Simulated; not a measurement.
# Charge state 0 of V_O in SrO (Fm-3m)

How does the lattice of SrO (Fm-3m) respond to V_O at charge 0, and which states lie at the filling edge? The model is a cell of 24 host atoms with 1 O taken out.

Calculated with an electronic-structure code; plane-wave PAW DFT, r2SCAN; relaxation and single points of a defect supercell.

### 1. Starting point

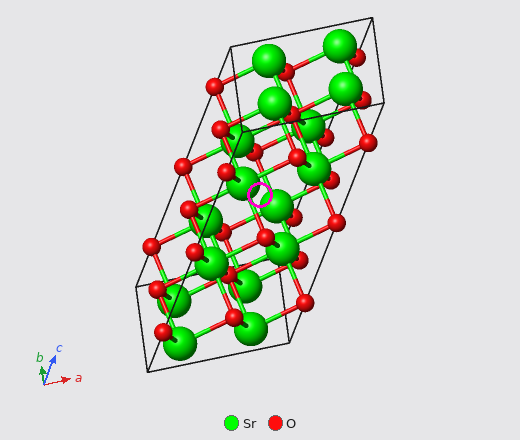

The starting structure, seen from a free direction (strontium green, oxygen red). A ring marks the centre wherever it is empty. Some periodic images of atoms are drawn too.

The cell holds 23 atoms: 12 Sr and 11 O. Its edges and angles: a = 7.298 Å, b = 7.298 Å, c = 10.947 Å, α = 60.0°, β = 60.0°, γ = 60.0°. It derives from SrO (space group Fm-3m). Nearest the centre at fractional (0.500, 0.500, 0.667): Sr15 at 2.58 Å, Sr11 at 2.58 Å, Sr5 at 2.58 Å, Sr9 at 2.58 Å, Sr21 at 2.58 Å, Sr17 at 2.58 Å, O14 at 3.65 Å, O6 at 3.65 Å.

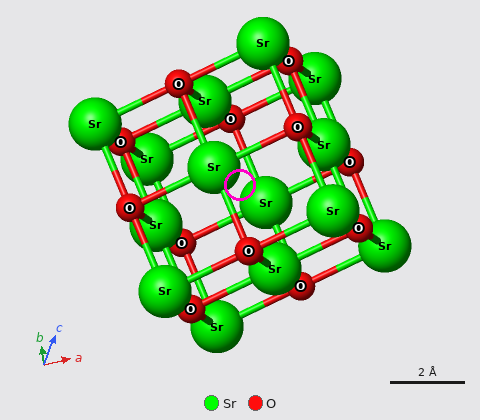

The atoms within 5 Å of the centre. A ring marks the centre wherever it is empty.

As a file:

```xyz
23
Lattice="0.0000 5.1603 5.1603 5.1603 0.0000 5.1603 7.7404 7.7404 0.0000" Properties=species:S:1:pos:R:3 pbc="T T T"
Sr    2.5801    2.5801    2.5801
O     0.0000    0.0000    0.0000
Sr    5.1603    5.1603    2.5801
O     2.5801    2.5801    0.0000
Sr    7.7404    7.7404    2.5801
O     5.1603    5.1603    0.0000
Sr    5.1603    2.5801    5.1603
O     2.5801    0.0000    2.5801
Sr    7.7404    5.1603    5.1603
O     5.1603    2.5801    2.5801
Sr   10.3205    7.7404    5.1603
O     7.7404    5.1603    2.5801
Sr    2.5801    5.1603    5.1603
O     0.0000    2.5801    2.5801
Sr    5.1603    7.7404    5.1603
O     2.5801    5.1603    2.5801
Sr    7.7404   10.3205    5.1603
O     5.1603    7.7404    2.5801
Sr    5.1603    5.1603    7.7404
O     2.5801    2.5801    5.1603
Sr    7.7404    7.7404    7.7404
O     5.1603    5.1603    5.1603
Sr   10.3205   10.3205    7.7404
```

Screening for the image-charge correction: ε∞ = 3.86, ε0 = 21.43, computed on the host (DFPT, PBEsol, on the r2SCAN cell), and a cell off the functional's own equilibrium shifts the ionic part.

The cell's shortest repeat is 7.3 Å.

### 2. Relaxation, r2SCAN

Each atom starts 0.05 Å or so off its site in a random direction: a symmetric start keeps its symmetry, and would miss off-centre moves and Jahn–Teller distortions. Forces are taken at one point at (¼, ¼, ¼).

q0.relax/input.yaml

```yaml
crystal:
  lattice:
    - [0.0, 2.58013597, 2.58013597]
    - [2.58013597, 0.0, 2.58013597]
    - [2.58013597, 2.58013597, 0.0]
  atoms:
    - { symbol: Sr, position: [0.5, 0.5, 0.5] }
    - { symbol: O, position: [0.0, 0.0, 0.0] }
  supercell: [2, 2, 3]
  defects: [{ vacancy: 23 }]
basis:
  ecutwfc: 500
  xc_grid: 2
hamiltonian:
  xc: r2scan
  pseudopotentials: { kind: paw, paw: { folder: soft_1 } }
kpoints:
  mp_grid: { grid: [1, 1, 1], shift: [0.25, 0.25, 0.25] }
scf:
  occupations: { method: fixed }
  max_iter: 100
output:
  forces: true
  charged_corrections: { epsilon: 3.86, static_epsilon: 21.43 }
relax:
  f_tol: 0.02
  max_steps: 80
  random_displacement: { amplitude: 0.05, seed: 5336 }
checkpoint:
  write: "../q0.relax.run"
  compress: false
  write_wavefunctions: true
  write_every: 100000
```

Launch:

```
> dft run input.yaml --threads 4 --pin off --max-ram 7536MiB --backend cpu --events-out ev --progress --plain --runs-dir out
```

Numbers of over 12 decimals in the logs are rounded to 6 here.

Output:

```text
[... repeated set-up lines and file paths are left out, and long positions are rounded to six places ...]
Engine: dft, aarch64-unknown-linux-gnu
Pseudopotentials: kind: paw
Pseudopotential: Sr, paw, valence charge 10, recommended cutoff 500 eV (meta_gga), soft_1/Sr.paw
Pseudopotential: O, paw, valence charge 6, recommended cutoff 500 eV (meta_gga), soft_1/O.paw
Functional definition: r2SCAN
  parameter k0 = 0.174
  parameter k1 = 0.065
  parameter a1 = 4.9479
  exchange = r2scan_x(k0 = k0, k1 = k1, a1 = a1)
  correlation = r2scan_c
Crystal: 23 atoms, lattice volume = 412.229 Å³
Basis set: ecut = 500 eV, 10419 PW (Γ), exchange–correlation on 108×108×160 points (8 copies of the dense FFT grid, shifted against one another)
Bands: 116, of which v1, the nominal top of the filled ones, is band 93 counted from 1 (92 counted from 0)
Symmetry: 1 space group operations
k-points: 1
Non-local potential: Sr, projectors of the file, l = 0: 3, l = 1: 2, l = 2: 2
Non-local potential: O, projectors of the file, l = 0: 2, l = 1: 2, l = 2: 1
PAW form: soft (Blöchl's): semilocal exchange-correlation on the pseudo side does not see the compensation charge
PAW frozen core: Sr, regenerated for the run's functional (the file was generated under x = pbe(κ = 0.804, μ = 0.219515), c = pbe(β = 0.066725))
PAW frozen core: O, regenerated for the run's functional (the file was generated under x = pbe(κ = 0.804, μ = 0.219515), c = pbe(β = 0.066725))
PAW one-centre angular grid: Sr, 302 points (default); XC on 160 Gauss nodes
PAW one-centre angular grid: O, 302 points (default); XC on 160 Gauss nodes
Initial density: superposition of atomic densities (chi_scale 0.1, normalization cell, long waves kept (reshape's long-wave potential 0.38 eV rms))
Initial wavefunctions: pseudopotential atomic-orbital guess
Functional: x = r2scan, c = r2scan; τ floored in thin density (d = 2e-4 eV/Å³)
SCF iter   1: F=—  HF=-48953.702271 eV  |F-HF|=—  |Δ(HF+E_count)|=         —  Δρ=8.25e-2  dr2=2.68e1  dr2_τ=8.96e-1  ethr=3.10e-3  ⟨swp⟩=11.0  Hψ=702  notcnv=0  defer=19
preconditioner: auto → Resta (q_TF=auto, 2.389 Å⁻¹)  ε∞=3.2  [insulator: Δε(μ)=1.788 eV  Ē_g=15.547 eV  n_scr=88 (ndim 8)  ℏωp=23.3 eV  f_vac=0.000  ε∞_Penn≈3.2]
SCF iter   2: F=—  HF=-48951.850347 eV  |F-HF|=—  |Δ(HF+E_count)|=    1.85e0  Δρ=3.54e-2  dr2=6.11e0  dr2_τ=9.63e-1  ethr=3.10e-3  ⟨swp⟩=4.0  Hψ=260  notcnv=0  defer=17
SCF iter   3: F=—  HF=-48951.362268 eV  |F-HF|=—  |Δ(HF+E_count)|=   4.88e-1  Δρ=1.57e-2  dr2=1.33e0  dr2_τ=4.60e-2  ethr=3.10e-3  ⟨swp⟩=2.0  Hψ=156  notcnv=0  defer=19
SCF iter   4: F=—  HF=-48951.758308 eV  |F-HF|=—  |Δ(HF+E_count)|=   3.96e-1  Δρ=3.97e-3  dr2=6.13e-2  dr2_τ=7.76e-3  ethr=7.14e-4  ⟨swp⟩=5.0  Hψ=224  notcnv=0  defer=21
SCF iter   5: F=—  HF=-48951.768942 eV  |F-HF|=—  |Δ(HF+E_count)|=   1.06e-2  Δρ=2.23e-3  dr2=1.70e-2  dr2_τ=1.89e-3  ethr=3.29e-5  ⟨swp⟩=4.0  Hψ=189  notcnv=0  defer=21
SCF iter   6: F=—  HF=-48951.766322 eV  |F-HF|=—  |Δ(HF+E_count)|=   2.62e-3  Δρ=6.24e-4  dr2=1.13e-3  dr2_τ=1.51e-4  ethr=9.16e-6  ⟨swp⟩=3.0  Hψ=186  notcnv=0  defer=21
SCF iter   7: F=—  HF=-48951.767043 eV  |F-HF|=—  |Δ(HF+E_count)|=   7.21e-4  Δρ=1.43e-4  dr2=5.91e-5  dr2_τ=7.73e-6  ethr=6.05e-7  ⟨swp⟩=2.0  Hψ=199  notcnv=0  defer=21
SCF iter   8: F=-48951.767054 eV  HF=-48951.767061 eV  |F-HF|=6.37e-6  |Δ(HF+E_count)|=   1.75e-5  Δρ=5.22e-5  dr2=9.16e-6  dr2_τ=9.98e-7  ethr=5.38e-9  ⟨swp⟩=7.0  Hψ=435  notcnv=0
SCF 1 converged in 8 iterations: F = -48951.767054 eV  dr2 = 9.16e-6
  greatest PAW one-centre occupation: 0.989 electrons in one spin orbital (limit 2), on the Sr atom at site 10 (counted from 0), in its partial waves of l = 0
relax step   1: F+E_penalty+E_count = -48951.76705433 eV  Δ(F+E_penalty+E_count) = +0.000e0 eV  max|allowed force component| = 1.079e0 eV/Å  Δτ_max = 0.0000 Å  (8 SCF iters, dr2 threshold 1.00e-5 eV, accepted)
[... the SCF cycles and remarks between the steps are left out from here to the last step ...]
relax step   2: F+E_penalty+E_count = -48951.76341268 eV  Δ(F+E_penalty+E_count) = +3.642e-3 eV  max|allowed force component| = 1.299e0 eV/Å  Δτ_max = 0.1949 Å  (7 SCF iters, dr2 threshold 7.28e-5 eV, rejected (line search))
relax step   3: F+E_penalty+E_count = -48952.12406846 eV  Δ(F+E_penalty+E_count) = -3.570e-1 eV  max|allowed force component| = 8.455e-2 eV/Å  Δτ_max = 0.0975 Å  (8 SCF iters, accepted)
relax step   4: F+E_penalty+E_count = -48952.11462015 eV  Δ(F+E_penalty+E_count) = +9.448e-3 eV  max|allowed force component| = 1.336e-1 eV/Å  Δτ_max = 0.0512 Å  (8 SCF iters, dr2 threshold 4.47e-7 eV, rejected (line search))
relax step   5: F+E_penalty+E_count = -48952.12973117 eV  Δ(F+E_penalty+E_count) = -5.663e-3 eV  max|allowed force component| = 2.467e-2 eV/Å  Δτ_max = 0.0175 Å  (8 SCF iters, accepted)
SCF iter   1: F=—  HF=-48952.127121 eV  |F-HF|=—  |Δ(HF+E_count)|=         —  Δρ=6.24e-4  dr2=9.88e-4  dr2_τ=1.87e-2  ethr=5.11e-6  ⟨swp⟩=7.0  Hψ=288  notcnv=0  defer=21
SCF iter   2: F=—  HF=-48952.130139 eV  |F-HF|=—  |Δ(HF+E_count)|=   3.02e-3  Δρ=2.89e-4  dr2=2.27e-4  dr2_τ=2.43e-5  ethr=5.31e-7  ⟨swp⟩=2.0  Hψ=219  notcnv=0  defer=21
SCF iter   3: F=—  HF=-48952.130127 eV  |F-HF|=—  |Δ(HF+E_count)|=   1.17e-5  Δρ=1.24e-4  dr2=5.11e-5  dr2_τ=7.20e-6  ethr=1.22e-7  ⟨swp⟩=2.0  Hψ=160  notcnv=0  defer=21
SCF iter   4: F=—  HF=-48952.130532 eV  |F-HF|=—  |Δ(HF+E_count)|=   4.05e-4  Δρ=3.73e-5  dr2=4.55e-6  dr2_τ=6.76e-7  ethr=2.75e-8  ⟨swp⟩=2.0  Hψ=178  notcnv=0  defer=21
SCF iter   5: F=—  HF=-48952.130535 eV  |F-HF|=—  |Δ(HF+E_count)|=   2.86e-6  Δρ=1.04e-5  dr2=3.29e-7  dr2_τ=4.52e-8  ethr=2.44e-9  ⟨swp⟩=2.0  Hψ=177  notcnv=0  defer=21
SCF iter   6: F=-48952.130535 eV  HF=-48952.130535 eV  |F-HF|=4.76e-9  |Δ(HF+E_count)|=   2.40e-7  Δρ=3.17e-6  dr2=2.74e-8  dr2_τ=3.21e-9  ethr=5.38e-11  ⟨swp⟩=6.0  Hψ=434  notcnv=0
SCF 6 converged in 6 iterations: F = -48952.130535 eV  dr2 = 2.74e-8
relax step   6: F+E_penalty+E_count = -48952.13053508 eV  Δ(F+E_penalty+E_count) = -8.039e-4 eV  max|allowed force component| = 1.423e-2 eV/Å  Δτ_max = 0.0109 Å  (6 SCF iters, accepted)
NSCF: frozen V_eff on 1 k-points
the band table was solved once a step of the walk had ended and its energy, with any forces and stress, was formed, with the checks that follow a solve (756 applications of the Hamiltonian). They found nothing against the state; [...]
iter 1 solved again at ethr=1.48e-11 eV; its pass at ethr=3.10e-3 eV (dr2=2.75e-8 eV) is discarded
SCF iter   1: F=—  HF=-48952.130535 eV  |F-HF|=—  |Δ(HF+E_count)|=         —  Δρ=3.17e-6  dr2=2.74e-8  dr2_τ=3.21e-9  ethr=1.48e-11  ⟨swp⟩=1.0  Hψ=325  notcnv=0
SCF iter   2: F=-48952.130535 eV  HF=-48952.130535 eV  |F-HF|=2.31e-9  |Δ(HF+E_count)|=   3.64e-9  Δρ=1.50e-6  dr2=5.87e-9  dr2_τ=1.09e-9  ethr=1.47e-11  ⟨swp⟩=4.0  Hψ=328  notcnv=0
SCF 7 converged in 2 iterations: F = -48952.130535 eV  dr2 = 5.87e-9
NSCF: frozen V_eff on 1 k-points
the band table was solved once a step of the walk had ended and its energy, with any forces and stress, was formed, with the checks that follow a solve (534 applications of the Hamiltonian). They found nothing against the state; [...]
SCF converged after 2 iterations
Free energy (F): -48952.130535 eV
Harris-Foulkes:  -48952.130535 eV  (|F-HF|=2.31e-9)
Internal energy: -48952.130535 eV  (E = F + TS)
E sigma→0 (E₀):  -48952.130535 eV
Fermi energy:    10.353252 eV
--- Per-component energies (eV) ---
  E_band       = -892.777292
  E_kinetic    = 4697.691017
  E_local      = -10761.931679  (includes V_loc(G=0)·N_el)
  E_nonlocal   = 3361.635845
  E_hartree    = 2922.210921
  E_xc         = -2784.055880
  E_vxc        = -3204.227510  (∫ρ·V_xc dr)
  E_paw        = -34351.799025  (= ΣΔE_a)
  E_vpaw       = -1012.964658  (= ΣTr[D̂ρ^β])
  E_aug_tail   = 0.003065  (compensation charges beyond the density's cutoff)
  E_vtau       = 182.595468  (kinetic-family band-sum trace: ∫τ·v_τ [+ j·A + Jᵃ·Aᵃ] dr)
  E_ewald      = -12033.781013
  E_core_change = -2.103787  (= ΣΔE_core)
  E_smearing   = -0.000000  (= −TS)
  E_closure    = 0.000000  (closes the sum)
  Σ components = -48952.130535   (vs F -48952.130535, Δ=0.00e0)
--- Forces (eV/Å), atoms counted from 1 ---
  atom   1  Sr    -0.00353728    -0.00150370    -0.00115076
  atom   2  O      0.00340293     0.00245775    -0.01378499
  atom   3  Sr    -0.00037715    -0.00549495     0.00066841
  atom   4  O      0.00338567    -0.00320036     0.01424517
  atom   5  Sr    -0.00209295    -0.00147884     0.00639128
  atom   6  O     -0.00254182    -0.00017285     0.00104003
  atom   7  Sr     0.00017363     0.00201513    -0.00061179
  atom   8  O      0.00155203    -0.00213514    -0.00213968
  atom   9  Sr    -0.00084797     0.00018630    -0.00226026
  atom  10  O     -0.00383578     0.00121793     0.00097848
  atom  11  Sr    -0.00194054    -0.00051351     0.00353077
  atom  12  O      0.00113464    -0.00133669     0.00001367
  atom  13  Sr     0.00312450     0.00289301    -0.00133033
  atom  14  O     -0.00091964    -0.00043489    -0.00199023
  atom  15  Sr    -0.00226089     0.00000832    -0.00480929
  atom  16  O      0.00090181    -0.00004418     0.00498562
  atom  17  Sr     0.00167780     0.00008642     0.00340004
  atom  18  O     -0.00078609     0.00079528     0.00118560
  atom  19  Sr     0.00300515     0.00465682    -0.00474316
  atom  20  O      0.00226204     0.00037158    -0.00125107
  atom  21  Sr     0.00076556     0.00118101    -0.00596299
  atom  22  O     -0.00356327    -0.00238604     0.00298934
  atom  23  Sr     0.00276470     0.00393633     0.00082641
  max |Σ_I F_I| component: 1.45e-3 eV/Å
--- Band table (eV) ---
  k-point 0: bands = ["-26.0477", "-25.9881", "-25.9616", "-25.9485", [... 108 left out ...] "15.1463", "15.3397", "15.3948", "15.4612"]
--- Relaxed structure (6 steps of the walk, 4 accepted, 0 SCFs on fresh bases) ---
  F+E_penalty+E_count = -48952.13053508 eV   max|allowed force component| = 1.423e-2 eV/Å
  atoms:
    - { symbol: Sr, position: [0.251614, 0.252022, 0.164333] }
    - { symbol: O, position: [-0.000569, -0.000264, 0.000768] }
    - { symbol: Sr, position: [0.247819, 0.247937, 0.502077] }
    - { symbol: O, position: [0.000385, 0.000516, 0.332173] }
    - { symbol: Sr, position: [0.244893, 0.245234, 0.837502] }
    - { symbol: O, position: [-0.000250, 0.000182, 0.666543] }
    - { symbol: Sr, position: [0.252358, 0.747696, 0.166501] }
    - { symbol: O, position: [-0.001324, 0.499879, 0.001303] }
    - { symbol: Sr, position: [0.245234, 0.755794, 0.493818] }
    - { symbol: O, position: [0.000975, 0.500558, 0.331769] }
    - { symbol: Sr, position: [0.244159, 0.754760, 0.839228] }
    - { symbol: O, position: [-0.000113, 0.500097, 0.666520] }
    - { symbol: Sr, position: [0.747360, 0.252717, 0.166429] }
    - { symbol: O, position: [0.499610, -0.001038, 0.001306] }
    - { symbol: Sr, position: [0.755524, 0.245674, 0.493761] }
    - { symbol: O, position: [0.500048, 0.001322, 0.331767] }
    - { symbol: Sr, position: [0.754467, 0.244491, 0.839146] }
    - { symbol: O, position: [0.499808, 0.000155, 0.666528] }
    - { symbol: Sr, position: [0.748055, 0.748503, 0.168619] }
    - { symbol: O, position: [0.499758, 0.499998, 0.000517] }
    - { symbol: Sr, position: [0.754818, 0.755127, 0.495494] }
    - { symbol: O, position: [0.499974, 0.500253, 0.332536] }
    - { symbol: Sr, position: [0.751929, 0.752302, 0.830927] }
```

Wall time 30 s (4 threads of Arm Neoverse V1, shared host); peak memory 0.78 GiB.

The steps of the relaxation:

| step | energy less that of the first step (eV) | largest force component (eV/Å) |
| --- | --- | --- |
| 1 | 0.0000 | 1.0790 |
| 2 | 0.0036 | 1.2991 |
| 3 | -0.3570 | 0.0845 |
| 4 | -0.3476 | 0.1336 |
| 5 | -0.3627 | 0.0247 |
| 6 | -0.3635 | 0.0142 |

Relaxation steps 2, 4 were tried and not accepted.

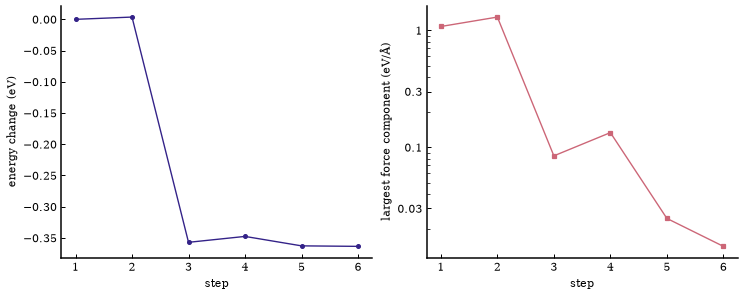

Energy and largest force along the relaxation.

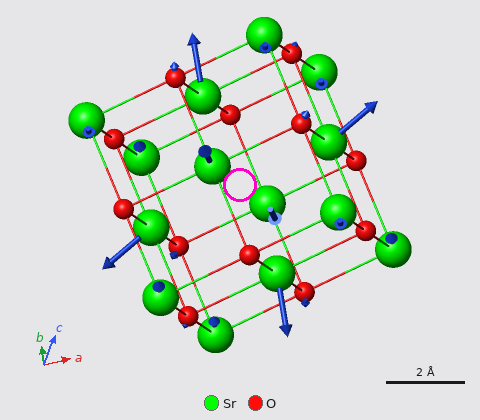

Displacements in the relaxation from the typed sites near the centre, exaggerated, the mean shift taken out; the longest in the cell stands for 0.07 Å. A ring marks the centre wherever it is empty.

The atoms that moved most (Å, from the sites as typed, ahead of the random displacement, the mean shift of all atoms taken out):

| atom | dx | dy | dz | length |
| --- | --- | --- | --- | --- |
| Sr11 | 0.071 | 0.018 | -0.006 | 0.073 |
| Sr9 | -0.018 | -0.070 | 0.005 | 0.073 |
| Sr15 | -0.070 | -0.018 | 0.006 | 0.073 |
| Sr17 | 0.017 | 0.070 | -0.005 | 0.072 |
| Sr21 | -0.008 | -0.008 | 0.051 | 0.052 |
| Sr5 | 0.008 | 0.008 | -0.051 | 0.052 |
| Sr3 | 0.006 | 0.007 | -0.022 | 0.024 |
| Sr23 | -0.006 | -0.007 | 0.022 | 0.024 |

The relaxed structure:

```xyz
23
Lattice="0.0000 5.1603 5.1603 5.1603 0.0000 5.1603 7.7404 7.7404 0.0000" Properties=species:S:1:pos:R:3 pbc="T T T"
Sr    2.5725    2.5704    2.5989
O     0.0046    0.0030   -0.0043
Sr    5.1657    5.1651    2.5582
O     2.5738    2.5731    0.0046
Sr    7.7481    7.7463    2.5292
O     5.1603    5.1580   -0.0004
Sr    5.1471    2.5910    5.1605
O     2.5896    0.0033    2.5727
Sr    7.7225    5.0878    5.1656
O     5.1510    2.5731    2.5881
Sr   10.3907    7.7559    5.1547
O     7.7398    5.1585    2.5801
Sr    2.5923    5.1448    5.1607
O     0.0048    2.5882    2.5728
Sr    5.0897    7.7206    5.1665
O     2.5748    5.1484    2.5872
Sr    7.7570   10.3886    5.1549
O     5.1600    7.7383    2.5799
Sr    5.1677    5.1654    7.7226
O     2.5841    2.5829    5.1590
Sr    7.7320    7.7304    7.7917
O     5.1554    5.1540    5.1614
Sr   10.3138   10.3119    7.7622
```

The largest force component ends at 0.0142 eV/Å, within the tolerance of 0.02 eV/Å. The energy fell by 0.36 eV, counted from the randomly displaced start.

Neighbours of the ideal centre at the end:

| atom | distance (Å) |
| --- | --- |
| Sr5 | 2.631 |
| Sr21 | 2.631 |
| Sr17 | 2.648 |
| Sr11 | 2.650 |
| Sr15 | 2.651 |
| Sr9 | 2.653 |
| O6 | 3.647 |
| O12 | 3.648 |
| O18 | 3.649 |
| O20 | 3.654 |
| O22 | 3.657 |
| O14 | 3.660 |
| O8 | 3.661 |
| O10 | 3.661 |
| O16 | 3.662 |

(Continued in part 2 of 2.)

[Logs are printed without paths, hosts, clocks, repeated set-up lines and the standing remarks that a program may print on its own settings, such as how far it seeks lower states.]

[Hosts, paths, dates, database ids (printed as entryN), source tags and the programs' standing remarks are cut or masked in the printed files.]

[A defect's name tells the site on which it was built; relaxed atoms can leave that site.]

[For some hosts the program warned that the k-mesh of the response run may be too coarse for force constants and the static dielectric constant; such warnings are not shown here.]
